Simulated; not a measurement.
# Infrared lines of KBr

KBr, cubic, space group Fm3̄m (No. 225); a = 6.372 Å. The modes were computed with LDA from displaced atoms in supercells that cover a 6 × 6 × 6 mesh of wavevectors, at the computed lattice constants. Each line is drawn with a width of 4 cm⁻¹, chosen for the plot; the lines are those of transverse modes, and the longitudinal ones of polar modes lie higher.

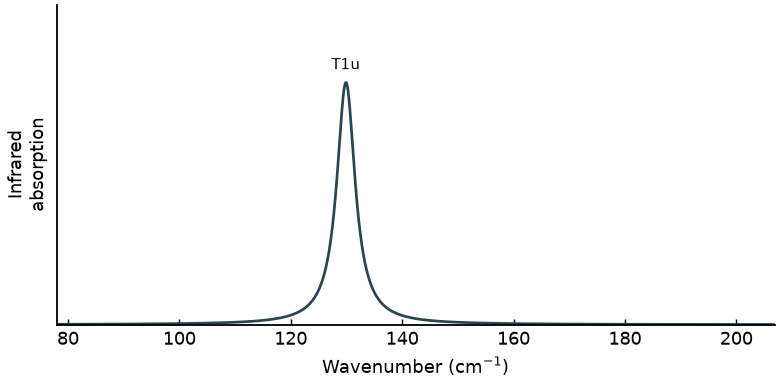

With two atoms in the primitive cell there are 3 optical modes. The two transverse ones lie at 129.9 cm⁻¹; the longitudinal one is lifted by its electric field.

Cost of the run (finite-displacement phonons and thermal conductivity, LDA, KBr, 2 atoms in the unit cell, k-mesh 6×6×6, cutoff 420 eV, q-mesh 6×6×6, third-order supercell 3×3×3, dense mesh 17×17×17): 19 min of wall time on 16 threads of Arm Neoverse N1, shared host.
